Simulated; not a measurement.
# LaPd2Sb2 (P4/nmm): melt, quench and glass, part 4 of 4

Aim: pack the atoms of LaPd2Sb2 (P4/nmm) at random at 1.22 times the crystal's volume, melt them at 2760 K, quench, and relax to a glass.

DFT PBE, scalar-relativistic, plane waves, PAW. The steps go on from the part before.

### 16 The glass on a finer mesh

File input.yaml:

```yaml
crystal:
  lattice:
    - [7.1184247981, 0.0, 0.0]
    - [0.0, 7.1184247981, 0.0]
    - [0.0, 0.0, 7.1184247981]
  atoms:
    - { symbol: La, position: [0.6124543924, 0.3657213324, 0.1301354655] }
    - { symbol: La, position: [0.1524024132, 0.297563627, 0.1573678795] }
    - { symbol: La, position: [0.8769784295, 0.46496149, 0.7276658621] }
    - { symbol: Pd, position: [0.1491890075, 0.7466423159, 0.5301799894] }
    - { symbol: Pd, position: [0.2841375459, 0.4136526143, 0.641522839] }
    - { symbol: Pd, position: [0.7394311938, 0.8333244921, 0.6911781241] }
    - { symbol: Pd, position: [0.4590374656, 0.0603170368, 0.371371314] }
    - { symbol: Pd, position: [0.9547203869, 0.9758651334, -0.0043218862] }
    - { symbol: Pd, position: [0.582369023, 0.1832839147, 0.714052872] }
    - { symbol: Sb, position: [0.8319957826, 0.0845117675, 0.4240410399] }
    - { symbol: Sb, position: [0.5131027399, 0.6604670448, 0.4595199346] }
    - { symbol: Sb, position: [0.2407096166, 0.6826917865, 0.9288406791] }
    - { symbol: Sb, position: [0.9251954789, 0.6992905701, 0.2460587219] }
    - { symbol: Sb, position: [0.1930903204, 0.0731530704, 0.6939804533] }
    - { symbol: Sb, position: [0.5464292604, 0.9447189277, 0.999061477] }
basis:
  ecutwfc: 420
kpoints:
  mp_grid: { grid: [2, 2, 2] }
hamiltonian:
  xc: pbe
scf:
  occupations: { method: gaussian, width: 0.05 }
  n_extra_bands: 105
output:
  forces: true
  stress: true
  eigenvalues: true
  populations: true
  dos: { projected: true, de: 0.05 }
  bader: true
```

On the command line:

```
dft run input.yaml --threads 8 --pin off --max-ram 14336MiB --backend cpu --events-out ev --progress --plain --runs-dir out
```

Output:

```text
Warning: RAYON_NUM_THREADS=8 ignored (pool sized by the plan → 8); use --threads N
La: projections on atomic orbitals take those of the free atom [Kr 4d10] 4f0 5s2 5p6 5d1 6s2, of charge +0.00 (hamiltonian.pseudopotentials.projection_atoms); the dataset's partial waves leave at most 1.9e-5 of an orbital's norm unspanned inside its sphere
scf.n_extra_bands = 105 over 116 filled bands (N_el = 231.0): the run solves 221 bands
Engine: dft, aarch64-unknown-linux-gnu
Pseudopotentials: kind: paw
Pseudopotential: La, paw, valence charge 11, recommended cutoff 420 eV (normal), La.paw
Pseudopotential: Pd, paw, valence charge 18, recommended cutoff 420 eV (normal), Pd.paw
Pseudopotential: Sb, paw, valence charge 15, recommended cutoff 420 eV (normal), Sb.paw
Functional definition: PBE
  parameter kappa = 0.804
  parameter beta = 0.06672455060314922
  exchange = pbe_x(kappa = kappa, mu = beta*pi^2/3)
  correlation = pbe_c(beta = beta)
Crystal: 15 atoms, lattice volume = 360.705 Å³
Basis set: ecut = 420 eV, 7075 PW (Γ), exchange–correlation on 96×96×96 points (8 copies of the dense FFT grid, shifted against one another)
Bands: 221, of which v1, the nominal top of the filled ones, is band 116 counted from 1 (115 counted from 0)
Symmetry: 1 space group operations
Space group: P1 (ITA 1), of the structure as read, at distance tolerance 7.1e-5 Å
k-points: 8
Non-local potential: La, projectors of the file, l = 0: 3, l = 1: 2, l = 2: 2, l = 3: 3
Non-local potential: Pd, projectors of the file, l = 0: 2, l = 1: 2, l = 2: 2, l = 3: 1
Non-local potential: Sb, projectors of the file, l = 0: 2, l = 1: 2, l = 2: 2, l = 3: 2
PAW form: soft (Blöchl's): semilocal exchange-correlation on the pseudo side does not see the compensation charge
PAW one-centre angular grid: La, 590 points (default); XC on 64 Gauss nodes
PAW one-centre angular grid: Pd, 590 points (default); XC on 64 Gauss nodes
PAW one-centre angular grid: Sb, 590 points (default); XC on 64 Gauss nodes
Initial density: superposition of atomic densities (neutral atoms: chi_scale 0, normalization atom), corrected by the library's trained network
Initial wavefunctions: pseudopotential atomic-orbital guess
Functional: x = pbe(κ = 0.804, μ = 0.2195149727645171), c = pbe(β = 0.06672455060314922)
SCF iter   1: F=—  HF=-99500.454511 eV  |F-HF|=—  |Δ(HF+E_count)|=         —  Δρ=4.57e-3  dr2=1.19e-1  ethr=1.77e-3  ⟨swp⟩=5.9  Hψ=7656  notcnv=0  defer=369
preconditioner: auto → Resta (q_TF=auto, 2.533 Å⁻¹)  ε∞=3.5  [insulator: Δε(μ)=0.052 eV  Ē_g=13.425 eV  σ=0.050 eV  W_gap=0.53  n_scr=92 (ndim 8)  ℏωp=21.1 eV  f_vac=0.000  D(μ)=11.01/eV (n_scr^D=80)  ε∞_Penn≈3.5]
SCF iter   2: F=—  HF=-99500.441853 eV  |F-HF|=—  |Δ(HF+E_count)|=   1.27e-2  Δρ=2.19e-3  dr2=1.49e-2  ethr=5.13e-5  ⟨swp⟩=1.8  Hψ=2214  notcnv=0  defer=663
SCF iter   3: F=—  HF=-99500.441265 eV  |F-HF|=—  |Δ(HF+E_count)|=   5.87e-4  Δρ=7.53e-4  dr2=2.33e-3  ethr=6.46e-6  ⟨swp⟩=2.0  Hψ=1925  notcnv=0  defer=663
SCF iter   4: F=—  HF=-99500.441424 eV  |F-HF|=—  |Δ(HF+E_count)|=   1.58e-4  Δρ=1.73e-4  dr2=1.18e-4  ethr=1.01e-6  ⟨swp⟩=2.0  Hψ=1350  notcnv=0  defer=663
SCF iter   5: F=—  HF=-99500.441459 eV  |F-HF|=—  |Δ(HF+E_count)|=   3.56e-5  Δρ=4.83e-5  dr2=9.01e-6  ethr=5.12e-8  ⟨swp⟩=2.0  Hψ=1507  notcnv=0  defer=663
SCF iter   6: F=—  HF=-99500.441732 eV  |F-HF|=—  |Δ(HF+E_count)|=   2.73e-4  Δρ=1.33e-5  dr2=7.35e-7  ethr=3.90e-9  ⟨swp⟩=2.0  Hψ=1899  notcnv=0  defer=663
SCF iter   7: F=-99500.441732 eV  HF=-99500.441732 eV  |F-HF|=2.32e-8  |Δ(HF+E_count)|=   1.94e-7  Δρ=4.05e-6  dr2=7.82e-8  ethr=4.33e-11  ⟨swp⟩=16.1  Hψ=12609  notcnv=0
SCF 1 converged in 7 iterations: F = -99500.441732 eV  dr2 = 7.82e-8
SCF converged after 7 iterations
Free energy (F): -99500.441732 eV
Harris-Foulkes:  -99500.441732 eV  (|F-HF|=2.32e-8)
Internal energy: -99500.427152 eV  (E = F + TS)
E sigma→0 (E₀):  -99500.434442 eV
Entropy (-TS):   -0.014581 eV (-0.972 meV/atom)
Fermi energy:    13.560575 eV
--- Per-component energies (eV) ---
  E_band       = -2306.584878
  E_kinetic    = 4920.057278
  E_local      = -27803.306526  (includes V_loc(G=0)·N_el)
  E_nonlocal   = 3770.952135
  E_hartree    = 12128.789562
  E_xc         = -2265.694712
  E_vxc        = -2296.992387  (∫ρ·V_xc dr)
  E_paw        = -66215.506005  (= ΣΔE_a)
  E_vpaw       = -5154.871501  (= ΣTr[D̂ρ^β])
  E_aug_tail   = 0.001246  (compensation charges beyond the density's cutoff)
  E_ewald      = -24035.720128
  E_smearing   = -0.014581  (= −TS)
  E_closure    = -0.000000  (closes the sum)
  Σ components = -99500.441732   (vs F -99500.441732, Δ=0.00e0)
--- Forces (eV/Å), atoms counted from 1 ---
  atom   1  La     0.10517339     0.79054347     0.19409414
  atom   2  La     0.11173793    -0.41315420     0.66909241
  atom   3  La     0.01209470    -0.37258495    -0.51557180
  atom   4  Pd    -0.31231568     0.39239058     0.18693448
  atom   5  Pd     0.66122579     0.31261542    -0.11747732
  atom   6  Pd     0.56077936     0.03414710     0.06185721
  atom   7  Pd    -0.48511091    -0.33934779    -0.31159845
  atom   8  Pd    -0.10892561     0.09907220    -0.23709090
  atom   9  Pd    -0.10711678     0.46248277     0.37355039
  atom  10  Sb     0.32127511     0.48055513    -0.06302249
  atom  11  Sb    -0.40757046    -0.02317220    -0.44375486
  atom  12  Sb    -0.16697642    -0.30612564     0.13044273
  atom  13  Sb    -0.12859624    -0.86210213    -0.49707145
  atom  14  Sb    -0.28956234     0.34201694     0.19068914
  atom  15  Sb     0.23372229    -0.59735245     0.37904797
  max |Σ_I F_I| component: 1.66e-4 eV/Å
--- Stress (GPa, compression-positive) ---
        3.550042       0.905570       1.766873
        0.905570       3.951243      -0.888645
        1.766872      -0.888646      -0.697021
  P = ⅓ Tr σ = 2.2681 GPa (22.681 kbar)
--- Band table (eV; the first three rows and the last of 8) ---
  k-point 0: bands = ["-71.0910", "-71.0210", "-70.9945", "-70.9697", "-70.9570", "-70.9314", "-36.9281", "-36.9115", "-36.8578", "-36.8410", "-36.8280", "-36.8247", "-36.8103", "-36.7832", "-36.7587", "-36.7227", "-36.7166", "-36.7034", "-36.6932", "-36.6892", "-36.6318", "-36.6280", "-36.6102", "-36.5485", "-19.4010", "-19.2457", "-19.1558", "-15.7358", "-15.7162", "-15.7051", "-15.6757", "-15.6716", "-15.6461", "-15.6280", "-15.6225", "-15.6165", "-15.6103", "-15.6068", "-15.6023", "-15.5786", "-15.5754", "-15.5677", "-15.5609", "-15.5557", "-15.5468", "-15.5318", "-15.5263", "-15.5129", "-15.5108", "-15.5080", "-15.4982", "-15.4835", "-15.2904", "-15.2808", "-15.2350", "-15.2158", "-15.2058", "-3.7905", "-3.3996", "-3.2498", "-3.1787", "-3.0540", "-3.0130", "-2.8888", "-2.8031", "-2.4963", "2.0711", "3.5326", "3.7490", "4.2803", "4.3367", "4.9770", "8.3994", "8.5808", "8.6074", "8.6364", "8.8917", "9.0549", "9.2563", "9.3084", "9.4618", "9.6229", "9.6544", "9.7071", "9.8351", "9.8752", "9.9633", "10.0775", "10.1356", "10.1817", "10.2423", "10.3071", "10.4128", "10.4919", "10.6180", "10.7332", "10.7821", "10.8645", "10.9545", "11.0205", "11.1565", "11.2014", "11.3671", "11.4420", "11.5024", "11.5282", "11.5775", "11.7413", "11.8494", "11.9850", "12.1057", "12.3150", "12.5238", "12.7275", "12.9787", "13.5858", "14.0267", "14.1944", "14.5403", "14.6096", "14.7086", "14.8947", "15.0217", "15.0428", "15.1694", "15.2379", "15.2672", "15.2965", "15.3456", "15.3895", "15.4215", "15.4326", "15.4929", "15.5217", "15.5461", "15.5927", "15.6170", "15.6349", "15.6627", "15.6796", "15.7075", "15.7601", "15.8555", "15.9643", "16.0922", "16.1389", "16.2714", "16.3877", "16.6652", "16.7772", "16.8668", "17.0100", "17.2434", "17.4536", "17.6083", "17.6890", "18.1260", "18.6477", "18.6560", "18.9121", "19.1316", "19.1986", "19.5021", "19.8102", "20.1263", "20.3622", "20.5931", "20.6579", "20.9661", "21.0302", "21.5806", "21.5964", "21.8391", "21.9459", "22.0850", "22.3079", "22.4592", "22.7881", "22.8208", "22.9508", "23.1471", "23.4060", "23.6301", "23.7610", "24.0960", "24.2034", "24.2561", "24.5239", "24.8872", "24.9832", "25.1333", "25.1524", "25.3758", "25.6251", "25.8020", "25.9917", "26.2902", "26.4452", "26.5918", "27.2193", "27.3813", "27.5052", "27.5435", "27.6426", "27.8856", "27.9829", "28.1269", "28.3494", "28.6672", "28.8423", "29.0269", "29.1087", "29.3669", "29.4234", "29.5892", "29.8355", "29.9638", "30.1132", "30.5871", "30.6598", "30.8107"]
[... 3 lines left out ...]
--- Löwdin populations: 15 sites ---
  site symbol       q [e]
     0     La     11.2329
     1     La     11.1244
     2     La     11.3506
     3     Pd     17.3513
     4     Pd     17.3610
     5     Pd     17.3447
     6     Pd     17.3348
     7     Pd     17.3371
     8     Pd     17.3429
     9     Sb     15.2817
    10     Sb     15.4531
    11     Sb     15.0998
    12     Sb     15.1477
    13     Sb     15.4317
    14     Sb     15.2920
  spilling = 0.006556 (of n_electrons = 231.000000)
--- Bader charges: 15 sites ---
  site symbol  charge [e]  shift [e]
     0     La      1.0944     0.0000
     1     La      1.2078     0.0000
     2     La      1.2911     0.0000
     3     Pd     -0.4756     0.0002
     4     Pd     -0.5941     0.0002
     5     Pd     -0.4840     0.0002
     6     Pd     -0.5328     0.0000
     7     Pd     -0.5818     0.0000
     8     Pd     -0.5890     0.0001
     9     Sb     -0.1585     0.0000
    10     Sb     -0.0457     0.0001
    11     Sb     -0.2056     0.0000
    12     Sb     -0.1967     0.0002
    13     Sb      0.1865     0.0003
    14     Sb      0.0839     0.0000
  estimated error of the sums over rays = 8.1e-4 e
```

It took 23 s on 8 threads of Arm Neoverse V1, shared host; peak memory 2.4 GiB.

Result: volume 24.047 Å³/atom, pressure 2.27 GPa, a metal on this mesh.

The density of states, summed over windows 1 eV wide (Fermi level at zero):

```
from  to  total  Pd 4d  La 4f  Sb 5p  La 5d
  -7  -6   0.00   0.00   0.00   0.00   0.00
  -6  -5   3.89   1.31   0.01   2.14   0.16
  -5  -4  14.89   8.26   0.04   5.22   0.64
  -4  -3  23.28  17.96   0.09   3.42   0.97
  -3  -2  24.32  19.48   0.15   2.48   1.22
  -2  -1  11.24   5.96   0.12   3.05   1.19
  -1   0   9.00   2.09   0.24   3.26   2.23
   0   1  10.47   1.36   0.98   3.16   3.35
   1   2  28.81   0.88  20.23   2.37   3.47
   2   3  28.13   0.71  18.80   2.53   4.32
   3   4   9.65   0.35   0.76   1.90   4.48
   4   5   9.24   0.21   0.22   1.88   3.52
   5   6   8.66   0.12   0.11   1.08   1.54
```

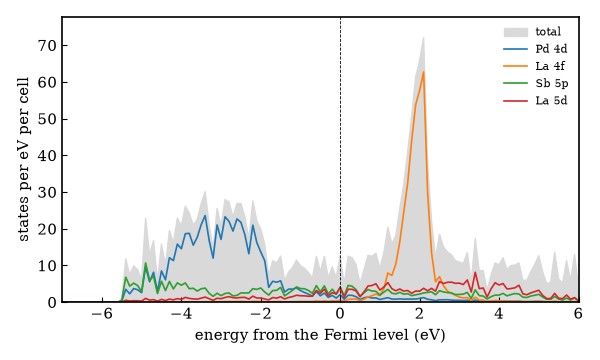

Total and projected density of states, in bins of 0.1 eV; the range shown is -7 to 6 eV.

The projection uses the shells of the potentials' files: it has no valence p orbitals on Pd, so such weight is missing from the shares.

### 17 Outcome

The summary covers parts 1 to 4.

| quantity | value |
| --- | --- |
| liquid: length | 240 steps of 3 fs |
| liquid: temperature, first and last step | 2576 and 1747 K |
| liquid: temperature, second half | mean 2680 K, from 1378 to 4413 K |
| liquid: potential energy, second half | +145 meV/atom from this run's first step |
| quench: length | 240 steps of 3 fs |
| quench: temperature, first and last step | 2576 and 414 K |
| quench: temperature, second half | mean 1087 K, from 338 to 2306 K |
| quench: potential energy, second half | -139 meV/atom from this run's first step |
| glass over crystal | +471 meV/atom |
| volume of glass over crystal | 1.031 |
| gap on the mesh, glass and crystal | none (metal), none (metal) |

Liquid: Against a set 2760 K the second half averages 2680 K with a spread of 555 K (in equilibrium 15 atoms would scatter by about 582 K, over a far longer run). Over the second half Pd atoms stand 0.7 Å (root mean square) from where they began, and the farthest move is 1.3 Å. No element travels much more than 1 Å, so the liquid hasn't yet diffused. Quench: The set-point goes from 2760 to 300 K in 720 fs, and the last tenth of the run averages 557 K. Such a rate, of order 10^16 K/s, is far beyond any furnace or quench, and the atoms lag the set-point. Over the second half Pd atoms stand 0.8 Å (root mean square) from where they began, and the farthest move is 1.5 Å. The glass lies 471 meV/atom above the crystal at +3.1 % in volume. It was relaxed at the zone centre and read on a 2×2×2 mesh, where it is no exact minimum (largest force component 0.86 eV/Å), and it is one small sample. The runs last under a picosecond at the zone centre alone, so the structures keep a memory of the random packing. Spin–orbit coupling is left out.
